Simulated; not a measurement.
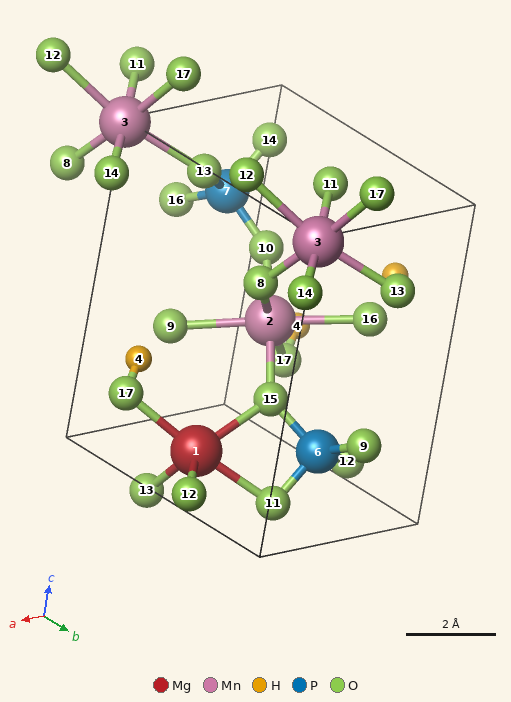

**Figure 1.** The input geometry (ball-and-stick view of the cell of the calculation, seen at an oblique angle; bonded neighbours outside the cell are drawn too; atoms are numbered from 1 in the order of the input).

**Field-gradient calculation of MgMn$_{2}$P$_{2}$H$_{2}$O$_{10}$ (part 1 of 2)**

The run: field-gradient calculation of MgMn$_{2}$P$_{2}$H$_{2}$O$_{10}$ (17 atoms in the cell). Method and program: DFT, PBE+U, plane-wave PAW, default files, scalar-relativistic, Ueff = 4.9 eV on Mn d, spin-polarised.

The structure derives from a Materials Project entry. It belongs to a series of runs on one base structure; here: Hubbard U on the d shell, antiparallel start moments. Figures and captions count atoms from 1; the log counts them from 0 in places.

**What the program printed**
```
Mg: projections on atomic orbitals take those of the free atom [He] 2s2 2p6 3s2, of charge +0.00 (hamiltonian.pseudopotentials.projection_atoms); the dataset's partial waves leave at most 2.0e-8 of an orbital's norm unspanned inside its sphere
Mn: projections on atomic orbitals take those of the free atom [Ne] 3s2 3p6 3d5 4s2, of charge +0.00 (hamiltonian.pseudopotentials.projection_atoms); the dataset's partial waves leave at most 9.0e-7 of an orbital's norm unspanned inside its sphere
H: projections on atomic orbitals take those of the free atom 1s1, of charge +0.00 (hamiltonian.pseudopotentials.projection_atoms); the dataset's partial waves leave at most 1.2e-11 of an orbital's norm unspanned inside its sphere
P: projections on atomic orbitals take those of the free atom [Ne] 3s2 3p3, of charge +0.00 (hamiltonian.pseudopotentials.projection_atoms); the dataset's partial waves leave at most 1.0e-7 of an orbital's norm unspanned inside its sphere
O: projections on atomic orbitals take those of the free atom [He] 2s2 2p4, of charge +0.00 (hamiltonian.pseudopotentials.projection_atoms); the dataset's partial waves leave at most 1.9e-8 of an orbital's norm unspanned inside its sphere
Engine: dft, x86_64-unknown-linux-gnu
Pseudopotentials: kind: paw
Pseudopotential: Mg, paw, valence charge 10, recommended cutoff 420 eV (normal), Mg.paw
Pseudopotential: Mn, paw, valence charge 15, recommended cutoff 420 eV (normal), Mn.paw
Pseudopotential: H, paw, valence charge 1, recommended cutoff 420 eV (normal), H.paw
Pseudopotential: P, paw, valence charge 5, recommended cutoff 420 eV (normal), P.paw
Pseudopotential: O, paw, valence charge 6, recommended cutoff 420 eV (normal), O.paw
Functional definition: PBE
  parameter kappa = 0.804
  parameter beta = 0.06672455060314922
  exchange = pbe_x(kappa = kappa, mu = beta*pi^2/3)
  correlation = pbe_c(beta = beta)
Crystal: 17 atoms, lattice volume = 183.203 Å³
Basis set: ecut = 420 eV, 3585 PW (Γ), exchange–correlation on 72×80×100 points (8 copies of the dense FFT grid, shifted against one another)
Bands: 77, of which v1, the nominal top of the filled ones, is band 56 counted from 1 (55 counted from 0)
Symmetry: 1 space group operations
Space group: P1 (ITA 1), of the structure as read, at distance tolerance 5.7e-5 Å
Magnetic group: BNS 1.1 (UNI 1), of the structure as read, at distance tolerance 5.7e-5 Å
k-points: 51 of 100 (time reversal used)
Non-local potential: Mg, projectors of the file, l = 0: 3, l = 1: 2, l = 2: 1
Non-local potential: Mn, projectors of the file, l = 0: 3, l = 1: 2, l = 2: 3, l = 3: 1
Non-local potential: H, projectors of the file, l = 0: 2, l = 1: 1
Non-local potential: P, projectors of the file, l = 0: 2, l = 1: 2, l = 2: 2
Non-local potential: O, projectors of the file, l = 0: 2, l = 1: 2, l = 2: 1
PAW form: soft (Blöchl's): semilocal exchange-correlation on the pseudo side does not see the compensation charge
PAW one-centre angular grid: Mg, 110 points (default); XC on 64 Gauss nodes
PAW one-centre angular grid: Mn, 590 points (default); XC on 64 Gauss nodes
PAW one-centre angular grid: H, 110 points (default); XC on 64 Gauss nodes
PAW one-centre angular grid: P, 110 points (default); XC on 64 Gauss nodes
PAW one-centre angular grid: O, 110 points (default); XC on 64 Gauss nodes
Initial density: superposition of atomic densities (chi_scale 0.1, normalization cell, long waves kept (reshape's long-wave potential 0.22 eV rms))
Starting moments: Σ|m| = 8 μB on 2 of 17 sites
Starting magnetic order: compensated ferrimagnet; no operation exchanges its spin sublattices
Initial wavefunctions: pseudopotential atomic-orbital guess
Functional: x = pbe(κ = 0.804, μ = 0.2195149727645171), c = pbe(β = 0.06672455060314922)
SCF iter   1: F=—  HF=-16958.581279 eV  |F-HF|=—  |Δ(HF+E_count)|=         —  Δρ=1.83e-1 (↑1.83e-1 ↓1.46e-1)  dr2=2.38e2  dr2_m=4.56e0  M=0.333 μB ∫|m|=5.931 μB  β_m=0.30  ethr=3.10e-3  ⟨swp⟩=6.8  Hψ=35003  notcnv=0  defer=203
preconditioner: auto → Kerker (q_TF=auto, 2.513 Å⁻¹)  [metal: Δε(μ)=0.003 eV  Ē_g=14.900 eV  σ=0.020 eV  W_gap=0.03  n_scr=44 (ndim 8)  ℏωp=25.7 eV  f_vac=0.039  D(μ)=12.34/eV (n_scr^D=126)]
spin=Collinear: Kerker preconditioning applied to the charge; magnetization (m = ρ↑ − ρ↓) channel mixes plain (no charge-response kernel on spin).
SCF iter   2: F=—  HF=-16945.544410 eV  |F-HF|=—  |Δ(HF+E_count)|=    1.30e1  Δρ=6.89e-2 (↑6.89e-2 ↓6.52e-2)  dr2=2.13e1  dr2_m=1.32e0  M=0.532 μB ∫|m|=8.525 μB  β_m=1.00  ethr=3.10e-3  ⟨swp⟩=4.2  Hψ=17788  notcnv=0  defer=1387
SCF iter   3: F=—  HF=-16942.939521 eV  |F-HF|=—  |Δ(HF+E_count)|=    2.60e0  Δρ=3.82e-2 (↑3.82e-2 ↓3.27e-2)  dr2=7.16e0  dr2_m=1.96e-1  M=0.000 μB ∫|m|=8.877 μB  β_m=0.30  ethr=3.10e-3  ⟨swp⟩=3.4  Hψ=15851  notcnv=0  defer=1476
SCF iter   4: F=—  HF=-16942.688066 eV  |F-HF|=—  |Δ(HF+E_count)|=   2.51e-1  Δρ=2.40e-2 (↑2.14e-2 ↓2.40e-2)  dr2=2.83e0  dr2_m=3.08e-1  M=0.000 μB ∫|m|=9.052 μB  β_m=1.00  ethr=3.10e-3  ⟨swp⟩=3.1  Hψ=14660  notcnv=0  defer=1491
SCF iter   5: F=—  HF=-16942.644600 eV  |F-HF|=—  |Δ(HF+E_count)|=   4.35e-2  Δρ=1.15e-2 (↑1.08e-2 ↓1.15e-2)  dr2=9.29e-1  dr2_m=8.97e-3  M=0.000 μB ∫|m|=9.006 μB  β_m=1.00  ethr=2.53e-3  ⟨swp⟩=2.1  Hψ=8269  notcnv=0  defer=1500
SCF iter   6: F=—  HF=-16942.817802 eV  |F-HF|=—  |Δ(HF+E_count)|=   1.73e-1  Δρ=9.84e-3 (↑9.84e-3 ↓7.77e-3)  dr2=4.01e-1  dr2_m=2.92e-2  M=0.000 μB ∫|m|=8.865 μB  β_m=0.30  ethr=8.30e-4  ⟨swp⟩=3.7  Hψ=13096  notcnv=0  defer=1492
Mixer restart at iter 6: flushing history
spin-set hold released at iteration 6 (site moments contracting): the magnetisation degrees of freedom join the quasi-Newton model from the next iteration; the mixer history was flushed
SCF iter   7: F=—  HF=-16942.945121 eV  |F-HF|=—  |Δ(HF+E_count)|=   1.27e-1  Δρ=5.74e-3 (↑5.74e-3 ↓4.52e-3)  dr2=1.74e-1  dr2_m=1.10e-2  M=0.000 μB ∫|m|=8.854 μB  β_m=0.57  ethr=3.58e-4  ⟨swp⟩=2.3  Hψ=9215  notcnv=0  defer=1482
SCF iter   8: F=—  HF=-16943.107929 eV  |F-HF|=—  |Δ(HF+E_count)|=   1.63e-1  Δρ=3.12e-3 (↑3.12e-3 ↓2.45e-3)  dr2=6.23e-2  dr2_m=4.59e-3  M=0.000 μB ∫|m|=8.766 μB  β_m=0.61  ethr=1.55e-4  ⟨swp⟩=2.8  Hψ=10042  notcnv=0  defer=1483
SCF iter   9: F=—  HF=-16943.119548 eV  |F-HF|=—  |Δ(HF+E_count)|=   1.16e-2  Δρ=1.18e-3 (↑1.11e-3 ↓1.18e-3)  dr2=1.68e-2  dr2_m=8.43e-4  M=0.000 μB ∫|m|=8.718 μB  β_m=0.80  ethr=5.56e-5  ⟨swp⟩=3.0  Hψ=11947  notcnv=0  defer=1488
SCF iter  10: F=—  HF=-16943.124999 eV  |F-HF|=—  |Δ(HF+E_count)|=   5.45e-3  Δρ=6.67e-4 (↑6.14e-4 ↓6.67e-4)  dr2=5.62e-3  dr2_m=4.43e-5  M=0.000 μB ∫|m|=8.679 μB  β_m=0.80  ethr=1.50e-5  ⟨swp⟩=2.8  Hψ=11091  notcnv=0  defer=1491
SCF iter  11: F=—  HF=-16943.124924 eV  |F-HF|=—  |Δ(HF+E_count)|=   7.52e-5  Δρ=3.15e-4 (↑3.13e-4 ↓3.15e-4)  dr2=1.56e-3  dr2_m=1.64e-5  M=0.000 μB ∫|m|=8.666 μB  β_m=0.84  ethr=5.02e-6  ⟨swp⟩=2.1  Hψ=11141  notcnv=0  defer=1491
SCF iter  12: F=—  HF=-16943.124919 eV  |F-HF|=—  |Δ(HF+E_count)|=   4.53e-6  Δρ=2.19e-4 (↑2.19e-4 ↓1.85e-4)  dr2=4.53e-4  dr2_m=1.62e-5  M=0.000 μB ∫|m|=8.664 μB  β_m=0.91  ethr=1.39e-6  ⟨swp⟩=2.0  Hψ=10156  notcnv=0  defer=1491
SCF iter  13: F=—  HF=-16943.124923 eV  |F-HF|=—  |Δ(HF+E_count)|=   3.36e-6  Δρ=1.88e-4 (↑9.65e-5 ↓1.88e-4)  dr2=1.46e-4  dr2_m=1.04e-5  M=0.000 μB ∫|m|=8.666 μB  β_m=0.86  ethr=4.05e-7  ⟨swp⟩=2.0  Hψ=12009  notcnv=0  defer=1491
SCF iter  14: F=—  HF=-16943.124919 eV  |F-HF|=—  |Δ(HF+E_count)|=   3.78e-6  Δρ=1.07e-4 (↑1.07e-4 ↓5.20e-5)  dr2=4.78e-5  dr2_m=2.66e-6  M=0.000 μB ∫|m|=8.668 μB  β_m=0.93  ethr=1.31e-7  ⟨swp⟩=2.0  Hψ=11971  notcnv=0  defer=1491
SCF iter  15: F=—  HF=-16943.124920 eV  |F-HF|=—  |Δ(HF+E_count)|=   1.21e-6  Δρ=5.54e-5 (↑4.25e-5 ↓5.54e-5)  dr2=1.74e-5  dr2_m=2.62e-7  M=0.000 μB ∫|m|=8.670 μB  β_m=0.85  ethr=4.27e-8  ⟨swp⟩=2.0  Hψ=11849  notcnv=0  defer=1491
SCF iter  16: F=—  HF=-16943.124917 eV  |F-HF|=—  |Δ(HF+E_count)|=   2.76e-6  Δρ=2.44e-5 (↑2.22e-5 ↓2.44e-5)  dr2=4.49e-6  dr2_m=1.19e-7  M=0.000 μB ∫|m|=8.670 μB  β_m=0.82  ethr=1.55e-8  ⟨swp⟩=2.2  Hψ=11371  notcnv=0  defer=1491
SCF iter  17: F=—  HF=-16943.124917 eV  |F-HF|=—  |Δ(HF+E_count)|=   1.69e-7  Δρ=8.79e-6 (↑8.08e-6 ↓8.79e-6)  dr2=1.53e-6  dr2_m=1.26e-8  M=0.000 μB ∫|m|=8.670 μB  β_m=0.91  ethr=4.01e-9  ⟨swp⟩=2.4  Hψ=10112  notcnv=0  defer=1491
SCF iter  18: F=—  HF=-16943.124917 eV  |F-HF|=—  |Δ(HF+E_count)|=   9.36e-8  Δρ=1.29e-5 (↑1.29e-5 ↓1.13e-5)  dr2=9.43e-7  dr2_m=6.26e-8  M=0.000 μB ∫|m|=8.670 μB  β_m=0.84  ethr=1.36e-9  ⟨swp⟩=2.0  Hψ=11623  notcnv=0  defer=1491
SCF iter  19: F=-16943.124917 eV  HF=-16943.124917 eV  |F-HF|=2.33e-8  |Δ(HF+E_count)|=   1.36e-7  Δρ=3.14e-6 (↑3.14e-6 ↓2.16e-6)  dr2=5.78e-8  dr2_m=1.86e-9  M=0.000 μB ∫|m|=8.669 μB  ethr=8.93e-11  ⟨swp⟩=21.5  Hψ=81844  notcnv=0
SCF 1 converged in 19 iterations: F = -16943.124917 eV  dr2 = 5.78e-8
  greatest PAW one-centre occupation: 1.001 electrons in one spin orbital (limit 2), on the Mn atom at site 2 (counted from 0), in its partial waves of l = 1
```

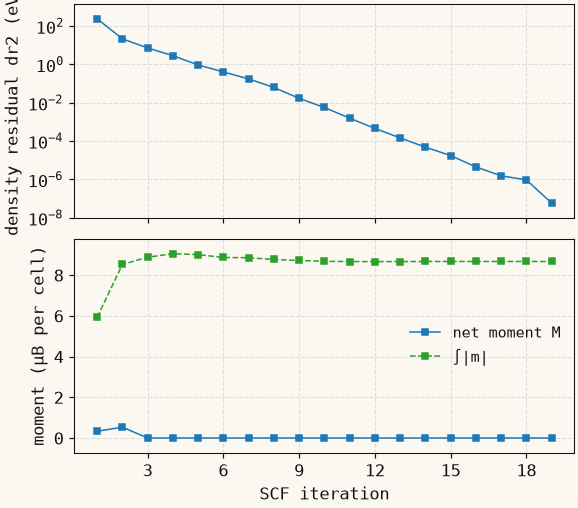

**Figure 2.** Convergence of the self-consistent field: density residual dr2 and magnetic moment against the SCF iteration. The residual falls at every step. The net moment goes from 0.3 to 0.0 μB per cell.

```
WARN: an SCF from ferromagnetic starting moments (0.00, -4.00, -4.00, 0.00, 0.00, 0.00, 0.00, 0.00, 0.00, 0.00, 0.00, 0.00, 0.00, 0.00, 0.00, 0.00, 0.00 Bohr magnetons, atom by atom) was not made, by what the run has read of turns of its moments that order reads lower: the deck asks for what bars it, or types moments that do (magnetization.spin_polarized, in the input reference, names some of the keys), or the run goes by scf.lower_state_search: light, the default, which as a rule tries one only behind a close that has lost an order of both signs, or on which an open d or half-filled 4f shell of a PAW file has lost a moment that was set nearer to Hund's than to what is left; or, under a Hubbard U, one that names an f shell that the input leaves bare beside given moments, or a larger moment for a shell of low spin that is given one. standard, with a start from the atoms, tries one behind each close (in a relaxation, ahead of its steps or at their end). To set out from that order, type those moments (crystal.atoms[].spin; where shells were raised to Hund's moment, beside crystal.symmetry.detect: false) under scf.lower_state_search: light. The bands of the close that named these starting moments, or of the one ahead of a search that led to it (under cold or Methfessel-Paxton smearing those of the Gaussian ahead of it) read a cost of -49.19 meV for the turn to them, carried on from a small turn (-49.19 by the pairs of d shells alone)
SCF converged after 19 iterations
Magnetization: 0.0000 μB (56.0000 up, 56.0000 down)
Absolute magnetization: 8.6877 μB (∫|ρ↑−ρ↓|, with the PAW one-centre terms)
Spin contamination: 4.1967 ħ² per cell (⟨S²⟩ above its minimum at these occupations)
Per-site moments (μB) at R_I (Å): [(-0.00015182089213209695, 0.8222067550873611), (3.458438055635455, 0.7935707412114539), (-3.3761774182724857, 0.7734561889038377), (0.00034095569414617944, 0.41713805560135037), (-0.0002893329853393568, 0.4125369027734801), (0.0005442504874761027, 0.6291894779338025), (-4.056062546121498e-5, 0.6349793189461841), (-0.0021775595378201364, 0.4125369027734801), (0.023438931477237177, 0.6291894779338025), (-0.03280039495116531, 0.6384469798556701), (0.012447895986419377, 0.6522844067476443), (-0.020672802909608077, 0.6324188138836407), (-0.024720977546730385, 0.6412467241089531), (0.022784604789914745, 0.6439447462332848), (-0.026181999221381903, 0.6547967529569036), (0.024612484972437496, 0.6349793189461841), (-0.005354034737530556, 0.41713805560135037)]
Free energy (F): -16943.124917 eV
Harris-Foulkes:  -16943.124917 eV  (|F-HF|=2.33e-8)
Internal energy: -16943.124917 eV  (E = F + TS)
E sigma→0 (E₀):  -16943.124917 eV
Fermi energy:    5.602505 eV
--- Per-component energies (eV) ---
  E_band       = -1327.081257
  E_kinetic    = 2618.749441
  E_local      = -11415.861683  (includes V_loc(G=0)·N_el)
  E_nonlocal   = 1129.854083
  E_hartree    = 4386.414585
  E_xc         = -1135.498213
  E_vxc        = -1414.828886  (∫ρ·V_xc dr)
  E_hubbard    = 3.353450  (on-site DFT+U / exact-exchange correction)
  E_vhub       = -17.554975  (the Hubbard potential's part of the band-sum identity)
  E_paw        = -5617.047081  (= ΣΔE_a)
  E_vpaw       = -1000.280805  (= ΣTr[D̂ρ^β])
  E_aug_tail   = 0.022659  (compensation charges beyond the density's cutoff)
  E_ewald      = -6913.112157
  E_smearing   = -0.000000  (= −TS)
  E_closure    = 0.000000  (closes the sum)
  Σ components = -16943.124917   (vs F -16943.124917, Δ=0.00e0)
--- Forces (eV/Å), atoms counted from 1 ---
  atom   1  Mg     0.00863622     0.00049878     0.00185003
  atom   2  Mn     0.02782205    -0.04392864     0.04587626
  atom   3  Mn     0.03147869    -0.00939078    -0.07527314
  atom   4  H      0.07029529     0.05684358    -0.04255671
  atom   5  H     -0.10171205    -0.02446532     0.02755250
  atom   6  P      0.00204767     0.04744949     0.05472773
  atom   7  P      0.07966312    -0.06952410    -0.02698898
  atom   8  O      0.07031980     0.01703026    -0.06782992
  atom   9  O      0.04174611    -0.04630101    -0.00005817
  atom  10  O     -0.04517103     0.17840226    -0.07768450
  atom  11  O      0.08951986    -0.04518088    -0.07350663
  atom  12  O     -0.05489555    -0.09469652    -0.01639677
  atom  13  O      0.01125078     0.11095000     0.05084793
  atom  14  O     -0.10772196    -0.00500824     0.10648357
  atom  15  O      0.02598522    -0.07956193     0.02382180
  atom  16  O     -0.05479586     0.01488066    -0.00746795
  atom  17  O     -0.09437623    -0.00806764     0.07674065
  max |Σ_I F_I| component: 1.38e-4 eV/Å
--- Stress (GPa, compression-positive) ---
        0.660851      -0.776190       0.134632
       -0.776191       0.886547       0.187949
        0.134630       0.187957       0.482567
  P = ⅓ Tr σ = 0.6767 GPa (6.767 kbar)
```

The run behind this (17 atoms in its input) took 2.7 min of wall time on 2 threads of Intel Xeon Platinum 8259CL (Skylake/Cascade Lake), with a peak memory of 1.5 GiB. Command: `dft run input.yaml --threads 2 --pin off --max-ram 5120MiB --backend cpu --events-out ev --progress --plain --runs-dir out`. The host was shared with other jobs. The program was a development build.
